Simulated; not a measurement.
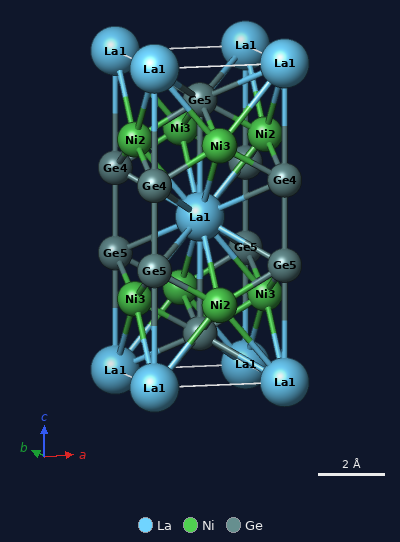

Figure 1. The structure as given in the input (ball-and-stick view of the cell 2 times as large as that of the calculation, set on its symmetry axes, seen slightly off an axis; atoms are numbered from 1 in the order of the input).

Run report: LaNi₂Ge₂, geometry relaxation (part 1 of 2)

The run: geometry relaxation of LaNi₂Ge₂ (5 atoms in the cell). Method and program: DFT, PBE, plane waves, PAW, no spin polarisation.

The structure derives from a Materials Project entry. Figures and captions count atoms from 1; the log counts them from 0 in places.

**The input**
```yaml
crystal:
  lattice:
    - [-2.0620990937, 2.0620990937, 4.8830220365]
    - [2.0620990937, -2.0620990937, 4.8830220365]
    - [2.0620990937, 2.0620990937, -4.8830220365]
  atoms:
    - { symbol: La, position: [0.0, 0.0, 0.0] }
    - { symbol: Ni, position: [0.25, 0.75, 0.5] }
    - { symbol: Ni, position: [0.75, 0.25, 0.5] }
    - { symbol: Ge, position: [0.6335056907, 0.6335056907, 0.0] }
    - { symbol: Ge, position: [0.3664943093, 0.3664943093, 0.0] }
basis:
  ecutwfc: 420
kpoints:
  mp_grid: { grid: [6, 6, 6] }
hamiltonian:
  xc: pbe
scf:
  occupations: { method: fermi_dirac, width: 0.15 }
output:
  forces: true
  stress: true
  eigenvalues: true
  write_density: true
  write_potential: true
  elf: true
  volumetric_format: npy
relax:
  adjacent_minimum: "off"
  f_tol: 0.01
  max_steps: 30
  cell: { stress_tol: 0.1, fix: [volume] }
```

Launched with:
```bash
dft run input.yaml --threads 1 --pin off --max-ram 2560MiB --backend cpu --events-out ev --progress --plain --runs-dir out
```

**What the program printed**
```
band count auto-derived: 46 (N_el = 75.0; filled up to band 38; 45 by the electrons, moments and atoms)
Engine: dft, aarch64-unknown-linux-gnu
Pseudopotentials: kind: paw
Pseudopotential: La, paw, valence charge 11, recommended cutoff 420 eV (normal), La.paw
Pseudopotential: Ni, paw, valence charge 18, recommended cutoff 420 eV (normal), Ni.paw
Pseudopotential: Ge, paw, valence charge 14, recommended cutoff 420 eV (normal), Ge.paw
Functional definition: PBE
  parameter kappa = 0.804
  parameter beta = 0.06672455060314922
  exchange = pbe_x(kappa = kappa, mu = beta*pi^2/3)
  correlation = pbe_c(beta = beta)
Crystal: 5 atoms, lattice volume = 83.055 Å³
Basis set: ecut = 420 eV, 1653 PW (Γ), exchange–correlation on 80×80×80 points (8 copies of the dense FFT grid, shifted against one another)
Bands: 46, of which v1, the nominal top of the filled ones, is band 38 counted from 1 (37 counted from 0)
Symmetry: 16 space group operations
Space group: I4/mmm (ITA 139), of the structure as read, at distance tolerance 4.4e-5 Å
k-points: 30 of 216
Non-local potential: La, projectors of the file, l = 0: 3, l = 1: 2, l = 2: 2, l = 3: 3
Non-local potential: Ni, projectors of the file, l = 0: 3, l = 1: 2, l = 2: 3, l = 3: 1
Non-local potential: Ge, projectors of the file, l = 0: 2, l = 1: 2, l = 2: 3, l = 3: 1
PAW form: soft (Blöchl's): semilocal exchange-correlation on the pseudo side does not see the compensation charge
PAW one-centre angular grid: La, 590 points (default); XC on 64 Gauss nodes
PAW one-centre angular grid: Ni, 590 points (default); XC on 64 Gauss nodes
PAW one-centre angular grid: Ge, 590 points (default); XC on 64 Gauss nodes
Initial density: superposition of atomic densities (neutral atoms: chi_scale 0, normalization atom), corrected by the library's trained network
Initial wavefunctions: pseudopotential atomic-orbital guess
Functional: x = pbe(κ = 0.804, μ = 0.2195149727645171), c = pbe(β = 0.06672455060314922)
SCF iter   1: F=—  HF=-26522.968431 eV  |F-HF|=—  |Δ(HF+E_count)|=         —  Δρ=2.19e-3  dr2=2.69e-3  ethr=1.77e-3  ⟨swp⟩=5.5  Hψ=4617  notcnv=0
preconditioner: auto → Kerker (q_TF=auto, 2.682 Å⁻¹)  [metal: Δε(μ)=0.060 eV  Ē_g=14.044 eV  σ=0.150 eV  W_gap=0.10  n_scr=32 (ndim 8)  ℏωp=30.8 eV  f_vac=0.000  D(μ)=3.65/eV (n_scr^D=32)]
SCF iter   2: F=—  HF=-26522.967588 eV  |F-HF|=—  |Δ(HF+E_count)|=   8.43e-4  Δρ=7.75e-4  dr2=3.41e-4  ethr=3.59e-6  ⟨swp⟩=2.8  Hψ=2645  notcnv=0
SCF iter   3: F=—  HF=-26522.967658 eV  |F-HF|=—  |Δ(HF+E_count)|=   7.04e-5  Δρ=3.33e-4  dr2=1.12e-4  ethr=4.55e-7  ⟨swp⟩=2.2  Hψ=1977  notcnv=0
SCF iter   4: F=—  HF=-26522.967665 eV  |F-HF|=—  |Δ(HF+E_count)|=   7.11e-6  Δρ=7.88e-5  dr2=7.25e-6  ethr=1.49e-7  ⟨swp⟩=2.0  Hψ=2016  notcnv=0
SCF iter   5: F=—  HF=-26522.967677 eV  |F-HF|=—  |Δ(HF+E_count)|=   1.16e-5  Δρ=4.51e-5  dr2=1.95e-6  ethr=9.67e-9  ⟨swp⟩=2.0  Hψ=2253  notcnv=0
SCF iter   6: F=—  HF=-26522.967677 eV  |F-HF|=—  |Δ(HF+E_count)|=   3.37e-8  Δρ=1.29e-5  dr2=1.30e-7  ethr=2.60e-9  ⟨swp⟩=2.0  Hψ=2265  notcnv=0
SCF iter   7: F=-26522.967677 eV  HF=-26522.967677 eV  |F-HF|=6.84e-8  |Δ(HF+E_count)|=   2.93e-8  Δρ=6.82e-6  dr2=2.67e-8  ethr=1.33e-10  ⟨swp⟩=8.8  Hψ=9179  notcnv=0
SCF 1 converged in 7 iterations: F = -26522.967677 eV  dr2 = 2.67e-8
  greatest PAW one-centre occupation: 1.001 electrons in one spin orbital (limit 2), on the Ni atom at site 2 (counted from 0), in its partial waves of l = 1
relax step   1: F+E_penalty+E_count = -26522.96767692 eV  Δ(F+E_penalty+E_count) = +0.000e0 eV  max|allowed force component| = 1.380e-1 eV/Å  Δτ_max = 0.0000 Å  P = +7.672 GPa  Ω = 83.055 Å³  fix = [volume]  reactions: volume +7.672 GPa  (7 SCF iters, dr2 threshold 1.00e-7 eV, accepted)
Initial density: handed on by an earlier stage of this run
Initial wavefunctions: those handed on with the density
iter 1 solved again at ethr=8.56e-8 eV; its pass at ethr=3.10e-3 eV (dr2=6.42e-5 eV) is discarded
SCF iter   1: F=—  HF=-26522.969014 eV  |F-HF|=—  |Δ(HF+E_count)|=         —  Δρ=3.95e-4  dr2=6.83e-5  ethr=8.56e-8  ⟨swp⟩=2.1  Hψ=5725  notcnv=0
preconditioner: auto → Kerker (q_TF=auto, 2.682 Å⁻¹)  [metal: Δε(μ)=0.053 eV  Ē_g=14.029 eV  σ=0.150 eV  W_gap=0.09  n_scr=32 (ndim 8)  ℏωp=30.8 eV  f_vac=0.000  D(μ)=3.66/eV (n_scr^D=32)]
SCF iter   2: F=—  HF=-26522.969018 eV  |F-HF|=—  |Δ(HF+E_count)|=   4.21e-6  Δρ=2.26e-4  dr2=3.16e-5  ethr=8.56e-8  ⟨swp⟩=1.0  Hψ=1380  notcnv=0
SCF iter   3: F=—  HF=-26522.969015 eV  |F-HF|=—  |Δ(HF+E_count)|=   2.94e-6  Δρ=3.75e-5  dr2=1.10e-6  ethr=4.22e-8  ⟨swp⟩=2.0  Hψ=2145  notcnv=0
iter 4 did not close the SCF: its close was put off for the readings that it lacked (scf_convergence_deferred on its scf_iter line)
SCF iter   4: F=-26522.969015 eV  HF=-26522.969015 eV  |F-HF|=4.77e-7  |Δ(HF+E_count)|=   2.71e-7  Δρ=2.20e-5  dr2=4.58e-7  ethr=1.47e-9  ⟨swp⟩=2.0  Hψ=2391  notcnv=0
iter 5 did not close the SCF: its close was put off for the readings that it lacked (scf_convergence_deferred on its scf_iter line)
SCF iter   5: F=-26522.969015 eV  HF=-26522.969015 eV  |F-HF|=7.83e-9  |Δ(HF+E_count)|=   5.14e-8  Δρ=4.63e-6  dr2=1.52e-8  ethr=6.11e-10  ⟨swp⟩=2.0  Hψ=1693  notcnv=0
SCF iter   6: F=-26522.969015 eV  HF=-26522.969015 eV  |F-HF|=9.02e-10  |Δ(HF+E_count)|=   1.80e-9  Δρ=1.20e-6  dr2=1.21e-9  ethr=2.03e-11  ⟨swp⟩=6.7  Hψ=8580  notcnv=0
SCF 2 converged in 6 iterations: F = -26522.969015 eV  dr2 = 1.21e-9
relax step   2: F+E_penalty+E_count = -26522.96901494 eV  Δ(F+E_penalty+E_count) = -1.338e-3 eV  max|allowed force component| = 5.790e-2 eV/Å  Δτ_max = 0.0061 Å  P = +7.553 GPa  Ω = 83.055 Å³  energy of the carried Pulay correction = +9.527e-16 eV  fix = [volume]  reactions: volume +7.553 GPa  (6 SCF iters, dr2 threshold 5.00e-7 eV, accepted)
iter 1 solved again at ethr=3.49e-8 eV; its pass at ethr=3.10e-3 eV (dr2=2.62e-5 eV) is discarded
SCF iter   1: F=—  HF=-26522.969295 eV  |F-HF|=—  |Δ(HF+E_count)|=         —  Δρ=2.84e-4  dr2=2.81e-5  ethr=3.49e-8  ⟨swp⟩=2.3  Hψ=5850  notcnv=0
preconditioner: auto → Kerker (q_TF=auto, 2.682 Å⁻¹)  [metal: Δε(μ)=0.048 eV  Ē_g=14.030 eV  σ=0.150 eV  W_gap=0.08  n_scr=32 (ndim 8)  ℏωp=30.8 eV  f_vac=0.000  D(μ)=3.65/eV (n_scr^D=32)]
SCF iter   2: F=—  HF=-26522.969301 eV  |F-HF|=—  |Δ(HF+E_count)|=   5.63e-6  Δρ=1.59e-4  dr2=1.33e-5  ethr=3.49e-8  ⟨swp⟩=1.1  Hψ=1382  notcnv=0
SCF iter   3: F=—  HF=-26522.969300 eV  |F-HF|=—  |Δ(HF+E_count)|=   8.29e-7  Δρ=3.95e-5  dr2=9.68e-7  ethr=1.77e-8  ⟨swp⟩=2.1  Hψ=2167  notcnv=0
SCF iter   4: F=—  HF=-26522.969299 eV  |F-HF|=—  |Δ(HF+E_count)|=   2.72e-7  Δρ=1.41e-5  dr2=2.33e-7  ethr=1.29e-9  ⟨swp⟩=2.0  Hψ=2438  notcnv=0
iter 5 did not close the SCF: its close was put off for the readings that it lacked (scf_convergence_deferred on its scf_iter line)
SCF iter   5: F=-26522.969299 eV  HF=-26522.969299 eV  |F-HF|=1.06e-8  |Δ(HF+E_count)|=   2.51e-8  Δρ=3.64e-6  dr2=9.58e-9  ethr=3.11e-10  ⟨swp⟩=2.0  Hψ=1966  notcnv=0
SCF iter   6: F=-26522.969299 eV  HF=-26522.969299 eV  |F-HF|=3.00e-9  |Δ(HF+E_count)|=   1.83e-9  Δρ=1.58e-6  dr2=1.70e-9  ethr=1.28e-11  ⟨swp⟩=6.7  Hψ=8596  notcnv=0
SCF 3 converged in 6 iterations: F = -26522.969299 eV  dr2 = 1.70e-9
relax step   3: F+E_penalty+E_count = -26522.96929945 eV  Δ(F+E_penalty+E_count) = -2.845e-4 eV  max|allowed force component| = 1.571e-3 eV/Å  Δτ_max = 0.0044 Å  P = +7.470 GPa  Ω = 83.055 Å³  energy of the carried Pulay correction = -9.591e-18 eV  fix = [volume]  reactions: volume +7.470 GPa  (6 SCF iters, dr2 threshold 2.10e-7 eV, accepted)
Initial wavefunctions: pseudopotential atomic-orbital guess (no wavefunctions were taken with the density)
iter 1 solved again at ethr=1.83e-7 eV; its pass at ethr=3.10e-3 eV (dr2=1.37e-4 eV) is discarded
SCF iter   1: F=—  HF=-26522.969300 eV  |F-HF|=—  |Δ(HF+E_count)|=         —  Δρ=2.16e-6  dr2=2.38e-9  ethr=1.83e-7  ⟨swp⟩=3.9  Hψ=8590  notcnv=0
eigensolver tolerance schedule: the retry pair's looser diagonalisation over-reported the residual by 57717.05 of it (diagonalisation noise at an unbounded share of the residual, at the tolerance the schedule requests for it); recorded, not acted on — ethr = c·dr2/N_el stays at c = 1.0e-1
preconditioner: auto → Kerker (q_TF=auto, 2.682 Å⁻¹)  [metal: Δε(μ)=0.048 eV  Ē_g=14.031 eV  σ=0.150 eV  W_gap=0.08  n_scr=32 (ndim 8)  ℏωp=30.8 eV  f_vac=0.000  D(μ)=3.65/eV (n_scr^D=32)]
SCF iter   2: F=—  HF=-26522.969300 eV  |F-HF|=—  |Δ(HF+E_count)|=   2.58e-7  Δρ=8.22e-7  dr2=4.18e-10  ethr=3.17e-12  ⟨swp⟩=4.0  Hψ=3647  notcnv=0
SCF iter   3: F=—  HF=-26522.969300 eV  |F-HF|=—  |Δ(HF+E_count)|=  1.13e-10  Δρ=5.10e-7  dr2=2.06e-10  ethr=1.00e-12  ⟨swp⟩=2.3  Hψ=1751  notcnv=0
iter 4 did not close the SCF: its close was put off for the readings that it lacked (scf_convergence_deferred on its scf_iter line)
SCF iter   4: F=-26522.969300 eV  HF=-26522.969300 eV  |F-HF|=1.09e-11  |Δ(HF+E_count)|=  5.09e-11  Δρ=1.99e-7  dr2=4.15e-11  ethr=1.00e-12  ⟨swp⟩=1.0  Hψ=1380  notcnv=0
iter 5 did not close the SCF: its close was put off for the readings that it lacked (scf_convergence_deferred on its scf_iter line)
SCF iter   5: F=-26522.969300 eV  HF=-26522.969300 eV  |F-HF|=3.64e-12  |Δ(HF+E_count)|=  3.64e-12  Δρ=4.76e-8  dr2=2.90e-12  ethr=1.00e-12  ⟨swp⟩=1.0  Hψ=1381  notcnv=0
iter 6 did not close the SCF: its close was put off for the readings that it lacked (scf_convergence_deferred on its scf_iter line)
SCF iter   6: F=-26522.969300 eV  HF=-26522.969300 eV  |F-HF|=3.64e-12  |Δ(HF+E_count)|=    0.00e0  Δρ=1.16e-8  dr2=1.79e-13  ethr=1.00e-12  ⟨swp⟩=1.1  Hψ=1382  notcnv=0
iter 7 did not close the SCF: its close was put off for the readings that it lacked (scf_convergence_deferred on its scf_iter line)
SCF iter   7: F=-26522.969300 eV  HF=-26522.969300 eV  |F-HF|=7.28e-12  |Δ(HF+E_count)|=  7.28e-12  Δρ=4.49e-9  dr2=1.30e-14  ethr=1.00e-12  ⟨swp⟩=1.0  Hψ=1380  notcnv=0
SCF iter   8: F=-26522.969300 eV  HF=-26522.969300 eV  |F-HF|=3.64e-12  |Δ(HF+E_count)|=  3.64e-12  Δρ=3.28e-9  dr2=6.71e-15  ethr=1.00e-12  ⟨swp⟩=3.8  Hψ=5154  notcnv=0
SCF 4 converged in 8 iterations: F = -26522.969300 eV  dr2 = 6.71e-15
relax step   4: F+E_penalty+E_count = -26522.96930017 eV  Δ(F+E_penalty+E_count) = -7.188e-7 eV  max|allowed force component| = 1.559e-3 eV/Å  Δτ_max = 0.0000 Å  P = +7.470 GPa  Ω = 83.055 Å³  fix = [volume]  reactions: volume +7.470 GPa  stress off target by 8.48e-4 GPa on what of the cell is left free  SCF on the basis re-selected at this cell (its energy is not comparable with the rows above)  (8 SCF iters)
```

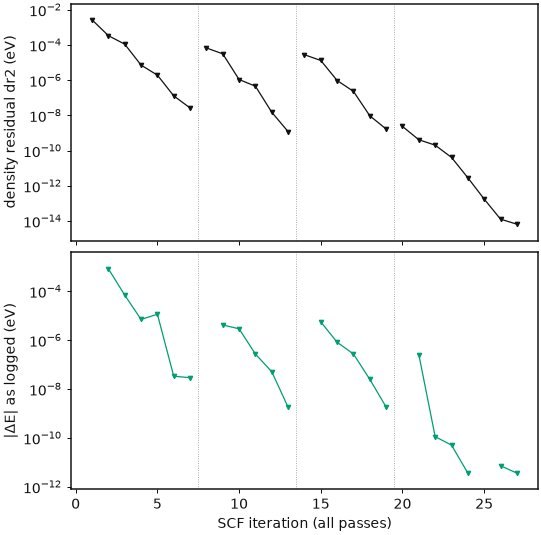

Figure 2. Convergence of the self-consistent field: density residual dr2 and size of the energy change against the SCF iteration. The dotted lines part the SCF passes of the relaxation: geometry steps, rejected trials and re-solves on a re-selected basis. The passes take 7, 6, 6 and 8 iterations.

The PBE fixed-volume relaxation behind this (5 atoms in its input) took 36 s on one thread of Arm Neoverse V1, with a peak memory of 0.47 GiB. The host was shared, so the time is rough. The program was a development build.
